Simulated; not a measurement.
# C on a Ru(001) slab cut from the P6_3/mmc phase: a line through a two-coordinate scan, part 2 of 2

Aim: follow the energy of C on a Ru(001) slab cut from the P6_3/mmc phase (4 atoms of substrate and one adsorbate in a 1 × 1 cell) along one coordinate, height of C5 above the plane of Ru4, with the other held at position of C5 along the first surface vector, from above Ru4 = 0.89 Å.

DFT LDA, scalar-relativistic, plane waves, PAW. The steps go on from the part before.

### 5 The run at (0.89 Å, 2.37 Å)

Contents of input.yaml:

```yaml
crystal:
  lattice:
    - [2.6740588489, 0.0, 0.0]
    - [-1.3370294244, 2.3158028943, 0.0]
    - [0.0, 0.0, 23.2622039167]
  atoms:
    - { symbol: Ru, position: [0.6666666667, 0.3333333333, 0.1719527528] }
    - { symbol: Ru, position: [0.3333333333, 0.6666666667, 0.2628031512] }
    - { symbol: Ru, position: [0.6666666667, 0.3333333333, 0.3532811882] }
    - { symbol: Ru, position: [0.3333333333, 0.6666666667, 0.4411535534] }
    - { symbol: C, position: [0.6666666667, 0.6666666667, 0.5430355594], spin: 2.0 }
basis:
  ecutwfc: 420
kpoints:
  mp_grid: { grid: [12, 12, 1] }
hamiltonian:
  xc: lda
  pseudopotentials: { kind: paw, paw: { folder: soft_1 } }
scf:
  occupations: { method: gaussian, width: 0.1 }
output:
  forces: true
  eigenvalues: true
  populations: true
magnetization:
  spin_polarized: true
efield:
  axis: 3
  dipole_correction: true
  ramp_width: 0.04
```

Launch:

```sh
dft run input.yaml --threads 1 --pin off --max-ram 3072MiB --backend cpu --events-out ev --progress --plain --runs-dir out
```

The program printed (excerpt; [...] marks lines left out):

```text
[...]
WARN: the starting moments were not kept: the SCF closed with an absolute magnetisation of 4.2e-6 μB, where they sum to 2 μB in size (1 site). That is at most 0.1 of that sum. Measured as dr2_m measures the in/out step, that magnetisation stands 3.4e-12 eV from none, at or under the [...]
SCF converged after 15 iterations
Magnetization: 0.0000 μB (34.0000 up, 34.0000 down)
Absolute magnetization: 0.0000 μB (∫|ρ↑−ρ↓|, with the PAW one-centre terms)
Spin contamination: 0.0000 ħ² per cell (⟨S²⟩ above its minimum at these occupations)
Per-site moments (μB) at R_I (Å): [(2.134345755113521e-6, 1.079608516031249), (-2.0289630829775953e-7, 1.0767253863284492), (-2.2374677758865874e-7, 1.056668086506365), (-1.0315292233136201e-7, 1.044481448290839), (-8.186429815750155e-7, 1.044481448290839)]
Free energy (F): -23268.786426 eV
[...]
E sigma→0 (E₀):  -23268.772625 eV
Entropy (-TS):   -0.027602 eV (-5.520 meV/atom)
Fermi energy:    5.716986 eV
Dipole field:    D = -0.056565 V/Å  (p = -0.045031 e·Å, saw-weighted, corrected)
Work function:   Φ+ = 6.7596 eV   Φ− = 5.4438 eV
Levels:          The Fermi level and band energies are counted from a zero that moves with the ramp; work functions are not
[...]
--- Forces (eV/Å), atoms counted from 1 ---
  atom   1  Ru    -0.00652662    -0.00317013     0.61738606
  atom   2  Ru    -0.00075982    -0.01148691    -0.56729533
  atom   3  Ru    -0.12534314    -0.03670913    -0.22522896
  atom   4  Ru     0.26558063     0.07357954     2.44871222
  atom   5  C     -0.13295534    -0.02221210    -2.27371492
[...]
--- Band table (eV; the first three rows and the last of 148) ---
[...]
--- Löwdin populations: 5 sites ---
  site symbol       q [e]    m [muB]
     0     Ru     15.9241     0.0000
     1     Ru     15.8658    -0.0000
     2     Ru     15.8605    -0.0000
     3     Ru     15.7611    -0.0000
     4      C      4.1474    -0.0000
  spilling = 0.006488 (of n_electrons = 68.000000)
```

Wall time 4.5 min (1 thread of Arm Neoverse N1, shared host); peak memory 0.77 GiB.

From the log: work function 6.76 eV (top face), 5.44 eV (bottom face); dipole along +c -0.045 e·Å per cell.

### 6 The run at (0.89 Å, 2.77 Å)

Edit input.yaml of step 5 so:

```diff
@@ -10,3 +10,3 @@
     - { symbol: Ru, position: [0.3333333333, 0.6666666667, 0.4411535534] }
-    - { symbol: C, position: [0.6666666667, 0.6666666667, 0.5430355594], spin: 2.0 }
+    - { symbol: C, position: [0.6666666667, 0.6666666667, 0.5602308347], spin: 2.0 }
 basis:
```

Launch:

```sh
dft run input.yaml --threads 1 --pin off --max-ram 3072MiB --backend cpu --events-out ev --progress --plain --runs-dir out
```

The program printed (excerpt; [...] marks lines left out):

```text
[...]
WARN: the starting moments were not kept: the SCF closed with an absolute magnetisation of 8.9e-6 μB, where they sum to 2 μB in size (1 site). That is at most 0.1 of that sum. Measured as dr2_m measures the in/out step, that magnetisation stands 1.2e-11 eV from none, at or under the [...]
SCF converged after 16 iterations
Magnetization: -0.0000 μB (34.0000 up, 34.0000 down)
Absolute magnetization: 0.0000 μB (∫|ρ↑−ρ↓|, with the PAW one-centre terms)
Spin contamination: 0.0000 ħ² per cell (⟨S²⟩ above its minimum at these occupations)
Per-site moments (μB) at R_I (Å): [(2.4466695525926583e-6, 1.079608516031249), (-4.2740522112700895e-7, 1.0767253863284492), (-7.3104564195612e-8, 1.056668086506365), (1.3540054305854818e-6, 1.056668086506365), (-3.3246567846287475e-6, 1.1030492751387984)]
Free energy (F): -23268.018024 eV
[...]
E sigma→0 (E₀):  -23268.003349 eV
Entropy (-TS):   -0.029350 eV (-5.870 meV/atom)
Fermi energy:    5.837864 eV
Dipole field:    D = -0.039419 V/Å  (p = -0.031381 e·Å, saw-weighted, corrected)
Work function:   Φ+ = 6.3680 eV   Φ− = 5.4510 eV
Levels:          The Fermi level and band energies are counted from a zero that moves with the ramp; work functions are not
[...]
--- Forces (eV/Å), atoms counted from 1 ---
  atom   1  Ru     0.00201030     0.00234277     0.56301912
  atom   2  Ru    -0.00482859    -0.00957819    -0.55956566
  atom   3  Ru    -0.06410826    -0.02270980     0.10220832
  atom   4  Ru     0.10269288     0.03571868     1.46961872
  atom   5  C     -0.03576357    -0.00578908    -1.57541310
[...]
--- Band table (eV; the first three rows and the last of 148) ---
[...]
--- Löwdin populations: 5 sites ---
  site symbol       q [e]    m [muB]
     0     Ru     15.9214     0.0000
     1     Ru     15.8679    -0.0000
     2     Ru     15.8559    -0.0000
     3     Ru     15.8128     0.0000
     4      C      4.1029    -0.0000
  spilling = 0.006457 (of n_electrons = 68.000000)
```

It took 4.5 min on 1 thread of Arm Neoverse N1, shared host; peak memory 0.78 GiB.

From the log: work function 6.37 eV (top face), 5.45 eV (bottom face); dipole along +c -0.031 e·Å per cell.

### 7 Grid point (0.89 Å, 3.27 Å)

Edit input.yaml of step 6 so:

```diff
@@ -10,3 +10,3 @@
     - { symbol: Ru, position: [0.3333333333, 0.6666666667, 0.4411535534] }
-    - { symbol: C, position: [0.6666666667, 0.6666666667, 0.5602308347], spin: 2.0 }
+    - { symbol: C, position: [0.6666666667, 0.6666666667, 0.5817249288], spin: 2.0 }
 basis:
```

Launch:

```sh
dft run input.yaml --threads 1 --pin off --max-ram 3072MiB --backend cpu --events-out ev --progress --plain --runs-dir out
```

The program printed (excerpt; [...] marks lines left out):

```text
[...]
SCF converged after 24 iterations
an eigenvalue changed by more than its tolerance at an iteration that met the thresholds in force, so the SCF went on 6 times, its first undamped step at iteration 17: the last check found none over its tolerance
Magnetization: 0.2454 μB (34.1227 up, 33.8773 down)
Absolute magnetization: 0.2516 μB (∫|ρ↑−ρ↓|, with the PAW one-centre terms)
Spin contamination: 0.0376 ħ² per cell (⟨S²⟩ above its minimum at these occupations)
Per-site moments (μB) at R_I (Å): [(0.012600150502665263, 1.079608516031249), (0.006016899529448773, 1.0767253863284492), (-0.000592008720544265, 1.056668086506365), (0.011005282143512155, 1.056668086506365), (0.17802493116469592, 1.1030492751387984)]
Free energy (F): -23267.422451 eV
[...]
E sigma→0 (E₀):  -23267.406684 eV
Entropy (-TS):   -0.031533 eV (-6.307 meV/atom)
Fermi energy:    5.924671 eV
Dipole field:    D = -0.031539 V/Å  (p = -0.025108 e·Å, saw-weighted, corrected)
Work function:   Φ+ = 6.1477 eV   Φ− = 5.4140 eV
Levels:          The Fermi level and band energies are counted from a zero that moves with the ramp; work functions are not
[...]
--- Forces (eV/Å), atoms counted from 1 ---
  atom   1  Ru     0.00161838    -0.00064745     0.60545410
  atom   2  Ru    -0.00226800    -0.00291087    -0.66369170
  atom   3  Ru    -0.01996282    -0.00203710     0.28868363
  atom   4  Ru     0.02735241     0.00683002     0.61483636
  atom   5  C     -0.00674045    -0.00124010    -0.84514359
[...]
--- Band table (eV; the first three rows and the last of 148) ---
[...]
--- Löwdin populations: 5 sites ---
  site symbol       q [e]    m [muB]
     0     Ru     15.9206     0.0141
     1     Ru     15.8663     0.0067
     2     Ru     15.8537    -0.0008
     3     Ru     15.8598     0.0084
     4      C      4.0630     0.2165
  spilling = 0.006419 (of n_electrons = 68.000000)
```

It took 7 min on 1 thread of Arm Neoverse N1, shared host; peak memory 0.77 GiB.

From the log: work function 6.15 eV (top face), 5.41 eV (bottom face); dipole along +c -0.025 e·Å per cell.

### 8 Point (0.89 Å, 3.97 Å)

Edit input.yaml of step 7 so:

```diff
@@ -10,3 +10,3 @@
     - { symbol: Ru, position: [0.3333333333, 0.6666666667, 0.4411535534] }
-    - { symbol: C, position: [0.6666666667, 0.6666666667, 0.5817249288], spin: 2.0 }
+    - { symbol: C, position: [0.6666666667, 0.6666666667, 0.6118166605], spin: 2.0 }
 basis:
```

Launch:

```sh
dft run input.yaml --threads 1 --pin off --max-ram 3072MiB --backend cpu --events-out ev --progress --plain --runs-dir out
```

The program printed (excerpt; [...] marks lines left out):

```text
Warning: <dir> the record states the generating functional pbe (its physics header spells it `PBE`), which answers neither for hamiltonian.xc's functional nor for the lda family's — results may be inconsistent (PPs are generated against a specific XC)
[...]
Warning: RAYON_NUM_THREADS=1 ignored (pool sized by the plan → 1); use --threads N
[...]
Pseudopotentials: kind: paw
Pseudopotential: Ru, paw, valence charge 16, recommended cutoff 420 eV (normal), <dir>
Pseudopotential: C, paw, valence charge 4, recommended cutoff 420 eV (normal), <dir>
Functional definition: SPW92
[...]
Crystal: 5 atoms, lattice volume = 144.053 Å³
Basis set: ecut = 420 eV, 2879 PW (Γ)
Bands: 42, of which v1, the nominal top of the filled ones, is band 34 counted from 1 (33 counted from 0)
Symmetry: 1 space group operations
k-points: 74 of 144 (time reversal used)
[...]
Starting moments: Σ|m| = 2 μB on 1 of 5 sites
[...]
Free energy (F): -23267.081723 eV
[...]
E sigma→0 (E₀):  -23267.066573 eV
Entropy (-TS):   -0.030301 eV (-6.060 meV/atom)
Fermi energy:    5.891325 eV
Dipole field:    D = -0.035972 V/Å  (p = -0.028637 e·Å, saw-weighted, corrected)
Work function:   Φ+ = 6.2794 eV   Φ− = 5.4426 eV
Levels:          The Fermi level and band energies are counted from a zero that moves with the ramp; work functions are not
[...]
--- Forces (eV/Å), atoms counted from 1 ---
  atom   1  Ru     0.00021350    -0.00033041     0.67969779
  atom   2  Ru    -0.00006927     0.00001239    -0.72242520
  atom   3  Ru    -0.00221768     0.00024520     0.13604845
  atom   4  Ru     0.00124288     0.00044192     0.13716679
  atom   5  C      0.00082997    -0.00037434    -0.23062531
[...]
--- Band table (eV; the first three rows and the last of 148) ---
[...]
--- Löwdin populations: 5 sites ---
  site symbol       q [e]    m [muB]
     0     Ru     15.9199     0.0018
     1     Ru     15.8654     0.0040
     2     Ru     15.8557     0.0011
     3     Ru     15.8969     0.0054
     4      C      4.0272     0.1923
  spilling = 0.006397 (of n_electrons = 68.000000)
```

Run time: 6.7 min. Hardware: 1 thread of Arm Neoverse N1, shared host; peak memory 0.77 GiB.

Read from this run: work function 6.28 eV (top face), 5.44 eV (bottom face); dipole along +c -0.029 e·Å per cell.

### 9 Results

This closing draws on all 2 parts.

| height of C5 above the plane of Ru4 (Å) | step | energy (eV) | slope (eV per Å) | magnetic moment (μB per cell) | work function of the top face (eV) | dipole moment (e·Å) |
| --- | --- | --- | --- | --- | --- | --- |
| 1.68 | 3 | 0.00 | 1.97 | 0.00 | 7.12 | −0.057 |
| 2.02 | 4 | 0.90 | 2.79 | 0.00 | 7.08 | −0.057 |
| 2.37 | 5 | 1.79 | 2.27 | 0.00 | 6.76 | −0.045 |
| 2.77 | 6 | 2.56 | 1.58 | 0.00 | 6.37 | −0.031 |
| 3.27 | 7 | 3.16 | 0.85 | 0.25 | 6.15 | −0.025 |
| 3.97 | 8 | 3.50 | 0.23 | 0.21 | 6.28 | −0.029 |

Energies count from the lowest point of the line. Slopes come from the forces (and the stress, where the cell changes), not from differences of energies.

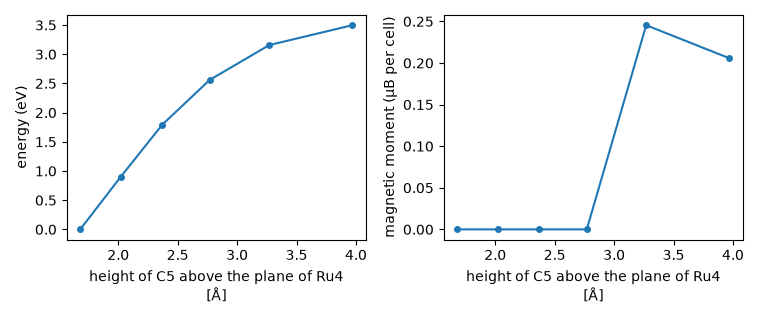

Energy and magnetic moment along the line.

In words: The energy is lowest at the end of the line, 1.68 Å, so the minimum along this coordinate may lie outside the range. The highest point computed, at 3.97 Å, lies 3.50 eV above the lowest. This is one cut through a surface in two coordinates; the map's lowest point lies off it. The host is rigid and the atom is kept to this plane, so wells and barriers of the map are not those of diffusion.
